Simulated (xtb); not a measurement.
# C5H10 (trans-2-pentene) at GFN2-xTB

We compute vibrational wavenumbers of C5H10 (trans-2-pentene). 

The calculation is run with xtb 6.7.1 later snapshot.

1 further run of the same task is left out (set aside as unsound or not needed).

**Experimental background.**

NIST CCCBDB quotes, for the gas: mean polarisability 66.4 bohr³.

The runs below are set against these values where they give the same quantity.

### Step 1. The molecule

The species is C5H10 (15 atoms), meant as a singlet with charge 0. SMILES: `C/C=C/CC`. The shape was relaxed beforehand at GFN2-xTB. This is one conformer, not always the lowest.

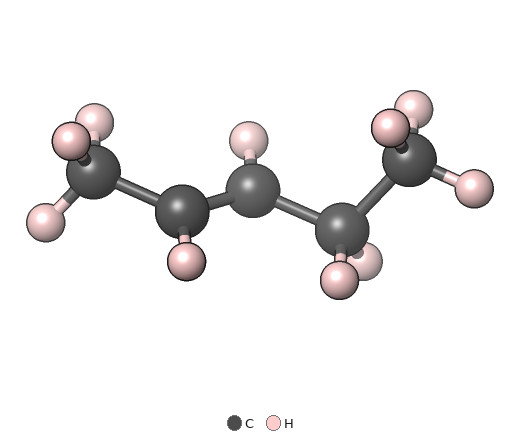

The structure, seen from a chosen angle (carbon dark grey, hydrogen pink).

### Step 2. The harmonic vibrations at GFN2-xTB

geom.xyz reads:

```xyz
15
start
C     -0.86168    -2.11460     1.14717
C      0.07557    -1.19408     0.43808
C     -0.29410    -0.15387    -0.28900
C      0.64392     0.77568    -0.99204
C      0.48766     2.20787    -0.48115
H     -1.89503    -1.81333     0.99352
H     -0.65138    -2.11680     2.21669
H     -0.73548    -3.13498     0.78517
H      1.12725    -1.42987     0.54612
H     -1.34552     0.08384    -0.39493
H      0.43112     0.75711    -2.06528
H      1.67351     0.44311    -0.84590
H     -0.53078     2.55818    -0.63482
H      1.16550     2.87694    -1.00640
H      0.70944     2.25481     0.58275
```

On the command line:

```sh
$ xtb geom.xyz --raman --hess --ptb | tee xtb.out
```

Log:

```text
* xtb version 6.7.1
   ID    Z sym.   atoms
    1    6 C      1-5
    2    1 H      6-15

           -------------------------------------------------
          |                Calculation Setup                |
           -------------------------------------------------

          program call               : xtb geom.xyz --raman --hess --ptb
          coordinate file            : geom.xyz
          omp threads                :                     1

           -------------------------------------------------
          |                 G F N 2 - x T B                 |
           -------------------------------------------------

      * Hamiltonian:
        H0-scaling (s, p, d)           1.850000    2.230000    2.230000
        zeta-weighting                 0.500000
      * Dispersion:
        s8                             2.700000
        a1                             0.520000
        a2                             5.000000
        s9                             5.000000
      * Repulsion:
        kExp                           1.500000    1.000000
        rExp                           1.000000
      * Coulomb:
        alpha                          2.000000
        third order                    shell-resolved
        anisotropic                    true
        a3                             3.000000
        a5                             4.000000
        cn-shift                       1.200000
        cn-exp                         4.000000
        max-rad                        5.000000

          ...................................................
          :                      SETUP                      :
          :.................................................:
          :  # basis functions                  30          :
          :  # atomic orbitals                  30          :
          :  # shells                           20          :
          :  # electrons                        30          :
          :  max. iterations                   250          :
          :  Hamiltonian                  GFN2-xTB          :
          :  restarted?                      false          :
          :  GBSA solvation                  false          :
          :  PC potential                    false          :
          :  electronic temp.          300.0000000     K    :
          :  accuracy                    1.0000000          :
          :  -> integral cutoff          0.2500000E+02      :
          :  -> integral neglect         0.1000000E-07      :
          :  -> SCF convergence          0.1000000E-05 Eh   :
          :  -> wf. convergence          0.1000000E-03 e    :
          :  Broyden damping             0.4000000          :
          :  net charge                          0          :
          :  unpaired electrons                  0          :
          ...................................................

 iter      E             dE          RMSdq      gap      omega  full diag
   1    -16.0147346 -0.160147E+02  0.306E+00    5.37       0.0  T
   2    -16.0457802 -0.310456E-01  0.168E+00    5.31       1.0  T
   3    -16.0464987 -0.718471E-03  0.714E-01    5.27       1.0  T
[... 6 lines of this table left out ...]
  10    -16.0467589 -0.764153E-10  0.849E-05    5.27     303.9  T

   *** convergence criteria satisfied after 10 iterations ***

         #    Occupation            Energy/Eh            Energy/eV
      -------------------------------------------------------------
         1        2.0000           -0.6190038             -16.8440
       ...           ...                  ...                  ...
         9        2.0000           -0.4763281             -12.9615
        10        2.0000           -0.4658243             -12.6757
        11        2.0000           -0.4564923             -12.4218
[... 8 lines of this table left out ...]
        20                          0.1672817               4.5520
       ...                                ...                  ...
        30                          0.6508387              17.7102
      -------------------------------------------------------------
                  HL-Gap            0.1935550 Eh            5.2669 eV
             Fermi-level           -0.2857057 Eh           -7.7744 eV

 SCC (total)                   0 d,  0 h,  0 min,  0.005 sec
 SCC setup                      ...        0 min,  0.000 sec (  1.644%)
 Dispersion                     ...        0 min,  0.000 sec (  1.347%)
 classical contributions        ...        0 min,  0.000 sec (  0.233%)
 integral evaluation            ...        0 min,  0.001 sec ( 11.427%)
 iterations                     ...        0 min,  0.003 sec ( 54.506%)
 molecular gradient             ...        0 min,  0.002 sec ( 28.546%)
 printout                       ...        0 min,  0.000 sec (  2.010%)

         :::::::::::::::::::::::::::::::::::::::::::::::::::::
         ::                     SUMMARY                     ::
         :::::::::::::::::::::::::::::::::::::::::::::::::::::
         :: total energy             -15.776344158160 Eh    ::
         :: gradient norm              0.000041239530 Eh/a0 ::
         :: HOMO-LUMO gap              5.266899641476 eV    ::
         ::.................................................::
         :: SCC energy               -16.046754601150 Eh    ::
         :: -> isotropic ES            0.003106801287 Eh    ::
         :: -> anisotropic ES          0.004940262995 Eh    ::
         :: -> anisotropic XC          0.011417279012 Eh    ::
         :: -> dispersion             -0.007242115454 Eh    ::
         :: repulsion energy           0.270410442990 Eh    ::
         :: add. restraining           0.000000000000 Eh    ::
         :: total charge              -0.000000000000 e     ::
         :::::::::::::::::::::::::::::::::::::::::::::::::::::

           -------------------------------------------------
          |                Numerical Hessian                |
           -------------------------------------------------
step length          :   0.00500
SCC accuracy         :   0.30000
Hessian scale factor :   1.00000
frozen atoms in %    :   0.00000    0
RMS gradient         :   0.00004
estimated CPU  time      0.01 min
Hessian matrix computed using GFN2-xTB.

           -------------------------------------------------
          |                      P T B                      |
           -------------------------------------------------

                              @@@ @

Calculating vibrational intensities using PTB ...
estimated CPU  time      0.08 min
... done.

writing file <hessian>, containing the non-mass-weighted Hessian matrix in atomic units (Eₕ/Bohr²).

 projected vibrational frequencies (cm⁻¹)
eigval :       -0.00    -0.00    -0.00     0.00     0.00     0.00
eigval :       71.66   158.61   181.20   198.36   292.15   404.87
eigval :      487.26   730.72   820.87   918.32   988.21  1007.89
[... 4 lines of this table left out ...]
eigval :     3037.72  3044.01  3055.26
           -------------------------------------------------
          |                Property Printout                |
           -------------------------------------------------

    * Orbital Energies and Occupations

         #    Occupation            Energy/Eh            Energy/eV
      -------------------------------------------------------------
         1        2.0000           -0.6190040             -16.8440
       ...           ...                  ...                  ...
         3        2.0000           -0.5854879             -15.9319
         4        2.0000           -0.5603190             -15.2471
         5        2.0000           -0.5393073             -14.6753
[... 20 lines of this table left out ...]
        26                          0.2356836               6.4133
       ...                                ...                  ...
        30                          0.6508386              17.7102
      -------------------------------------------------------------
                  HL-Gap            0.1935550 Eh            5.2669 eV
             Fermi-level           -0.2857058 Eh           -7.7744 eV

     #   Z          covCN         q      C6AA      α(0)
     1   6          3.755    -0.102    22.508     6.765
     2   6          2.887    -0.042    29.036     8.834
     3   6          2.892    -0.047    29.157     8.853
[... 11 lines of this table left out ...]
    15   1          0.925     0.034     2.530     2.488

 Mol. C6AA /au·bohr⁶  :       1660.601869
 Mol. C8AA /au·bohr⁸  :      35703.809315
 Mol. α(0) /au        :         62.679047

Wiberg/Mayer (AO) data.
largest (>0.10) Wiberg bond orders for each atom

 ---------------------------------------------------------------------------
     #   Z sym  total        # sym  WBO       # sym  WBO       # sym  WBO
 ---------------------------------------------------------------------------
     1   6      3.997 --     2      1.037     6      0.986     7      0.972
                             8      0.972
     2   6      3.991 --     3      1.930     1      1.037     9      0.965
     3   6      3.990 --     2      1.930     4      1.025    10      0.965
     4   6      3.998 --     3      1.025     5      1.005    12      0.977
                            11      0.965
     5   6      3.997 --     4      1.005    15      0.989    13      0.988
                            14      0.987
     6   1      0.999 --     1      0.986
     7   1      0.998 --     1      0.972
     8   1      0.998 --     1      0.972
[... 6 lines of this table left out ...]
    15   1      0.999 --     5      0.989
 ---------------------------------------------------------------------------

Topologies differ in total number of bonds
Writing topology from bond orders to xtbtopo.mol

molecular dipole:
                 x           y           z       tot (Debye)
 q only:       -0.014      -0.006       0.015
   full:       -0.013      -0.012       0.021       0.071
molecular quadrupole (traceless):
                xx          xy          yy          xz          yz          zz
 q only:       -0.228       0.362       0.506      -0.309      -0.770      -0.279
  q+dip:        0.703      -0.357      -0.070       0.229      -1.931      -0.633
   full:        0.206       0.028       0.188      -0.038      -1.246      -0.395

           -------------------------------------------------
          |               Frequency Printout                |
           -------------------------------------------------
 projected vibrational frequencies (cm⁻¹)
eigval :       -0.00    -0.00    -0.00     0.00     0.00     0.00
eigval :       71.66   158.61   181.20   198.36   292.15   404.87
eigval :      487.26   730.72   820.87   918.32   988.21  1007.89
[... 4 lines of this table left out ...]
eigval :     3037.72  3044.01  3055.26
 reduced masses (amu)
    1:      3.17    2:      2.98    3:      4.11    4:      3.61    5:      2.56    6:      3.49
    7:      1.93    8:      1.32    9:      1.82   10:      1.20   11:      1.95   12:      2.63
   13:      2.73   14:      1.55   15:      1.21   16:      1.57   17:      1.37   18:      1.12
   19:      1.37   20:      1.63   21:      2.22   22:      2.79   23:      2.12   24:      1.25
Molecule has no symmetry elements
It seems to be the C1 point group
   25:      1.22   26:      1.19   27:      1.47   28:      1.25   29:      1.22   30:      1.06
   31:      1.09   32:      1.06   33:      1.05   34:      1.06   35:      7.85   36:      1.08
   37:      1.06   38:      1.09   39:      1.05   40:      1.09   41:      1.09   42:      1.06
   43:      1.04   44:      1.08   45:      1.08
 IR intensities (km·mol⁻¹)
    1:      0.00    2:      0.00    3:      0.00    4:      0.00    5:      0.00    6:      0.00
    7:      0.49    8:      0.01    9:      2.09   10:      0.06   11:      0.72   12:      1.23
   13:      0.01   14:      0.10   15:      1.42   16:      0.88   17:     13.29   18:     37.57
[... 4 lines of this table left out ...]
   43:     16.33   44:      0.70   45:     90.85
 Raman intensities (Ä⁴*amu⁻¹)
    1:      0.50    2:      0.65    3:      0.21    4:      0.20    5:      0.60    6:      0.91
    7:      1.96    8:      0.16    9:      1.52   10:      0.04   11:      0.03   12:      3.13
   13:      4.67   14:      8.16   15:      0.74   16:      2.76   17:      1.46   18:      2.79
[... 4 lines of this table left out ...]
   43:    138.39   44:    121.49   45:      4.96
 output can be read by thermo (or use thermo option).
 writing <g98.out> molden fake output.
 recommended (thermochemical) frequency scaling factor: 1.0
           -------------------------------------------------
          |             Thermodynamic Functions             |
           -------------------------------------------------

c1  symmetry found (for desy threshold:  0.10E+00) used in thermo

          ...................................................
          :                      SETUP                      :
          :.................................................:
          :  # frequencies                          39      :
          :  # imaginary freq.                       0      :
          :  linear?                             false      :
          :  only rotor calc.                    false      :
          :  symmetry                               c1      :
          :  rotational number                       1      :
          :  scaling factor                  1.0000000      :
          :  rotor cutoff                   50.0000000 cm⁻¹ :
          :  imag. cutoff                  -20.0000000 cm⁻¹ :
          :.................................................:

    mode    ω/cm⁻¹     T·S(HO)/kcal·mol⁻¹    T·S(FR)/kcal·mol⁻¹   T·S(vib)
   ------------------------------------------------------------------------
       1     71.66    -1.22456 ( 80.84%)    -0.94952 ( 19.16%)    -1.17187
       2    158.61    -0.76513 ( 99.02%)    -0.71437 (  0.98%)    -0.76463
       3    181.20    -0.69052 ( 99.42%)    -0.67495 (  0.58%)    -0.69043
       4    198.36    -0.64051 ( 99.60%)    -0.64817 (  0.40%)    -0.64054
       5    292.15    -0.43574 ( 99.91%)    -0.53351 (  0.09%)    -0.43583
   ------------------------------------------------------------------------

   temp. (K)  partition function   enthalpy   heat capacity  entropy
                                   cal/mol     cal/K/mol   cal/K/mol   J/K/mol
 298.15  VIB   34.2                 2547.720     17.110     15.384
         ROT  0.998E+05              888.727      2.981     25.856
         INT  0.341E+07             3436.448     20.091     41.240
         TR   0.180E+26             1481.212      4.968     38.660
         TOT                        4917.6602    25.0592    79.9005   334.3035

       T/K    H(0)-H(T)+PV         H(T)/Eh          T*S/Eh         G(T)/Eh
   ------------------------------------------------------------------------
    298.15    0.783679E-02    0.142361E+00    0.379633E-01    0.104397E+00
   ------------------------------------------------------------------------

         :::::::::::::::::::::::::::::::::::::::::::::::::::::
         ::                  THERMODYNAMIC                  ::
         :::::::::::::::::::::::::::::::::::::::::::::::::::::
         :: total free energy         -15.671946888740 Eh   ::
         ::.................................................::
         :: total energy              -15.776344158163 Eh   ::
         :: zero point energy           0.134523766248 Eh   ::
         :: G(RRHO) w/o ZPVE           -0.030126496825 Eh   ::
         :: G(RRHO) contrib.            0.104397269424 Eh   ::
         :::::::::::::::::::::::::::::::::::::::::::::::::::::

           -------------------------------------------------
          | TOTAL ENERGY              -15.776344158163 Eh   |
          | TOTAL ENTHALPY            -15.633983601486 Eh   |
          | TOTAL FREE ENERGY         -15.671946888740 Eh   |
          | GRADIENT NORM               0.000041129341 Eh/α |
          | HOMO-LUMO GAP               5.266899567363 eV   |
           -------------------------------------------------

------------------------------------------------------------------------
------------------------------------------------------------------------
 total:
 * wall-time:     0 d,  0 h,  0 min,  5.305 sec
 *  cpu-time:     0 d,  0 h,  0 min,  5.303 sec
 * ratio c/w:     1.000 speedup
 SCF:
 * wall-time:     0 d,  0 h,  0 min,  0.005 sec
 *  cpu-time:     0 d,  0 h,  0 min,  0.005 sec
 * ratio c/w:     1.000 speedup
 analytical hessian:
 * wall-time:     0 d,  0 h,  0 min,  5.290 sec
 *  cpu-time:     0 d,  0 h,  0 min,  5.288 sec
 * ratio c/w:     1.000 speedup
```

Standard error:

```text
normal termination of xtb
```

Wall time 5.4 s (1 thread of Arm Neoverse V1, shared host).

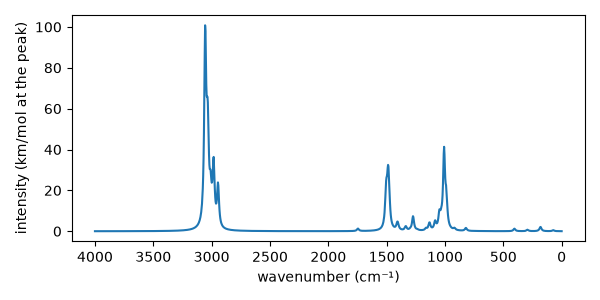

Harmonic infrared spectrum, unscaled, lines broadened by 10 cm⁻¹.

### Step 3. Summary of results

At GFN2-xTB:

| quantity | value |
| --- | --- |
| total energy | -15.77634 Eh |
| dipole moment | 0.07 D |
| HOMO energy | -10.41 eV |
| LUMO energy | -5.14 eV |
| HOMO–LUMO gap | 5.27 eV |
| dispersion energy | -19.01 kJ/mol |
| mean polarisability (D4 model) | 62.7 bohr³ |
| lowest harmonic wavenumber | 72 cm⁻¹ |
| highest harmonic wavenumber | 3055 cm⁻¹ |
| zero-point energy | 353.2 kJ/mol |

All 39 modes are real, so the shape is a minimum at this level. The measured mean polarisability is 66.4 bohr³ (NIST CCCBDB); the computed value is 3.7 bohr³ (6 %) too low.
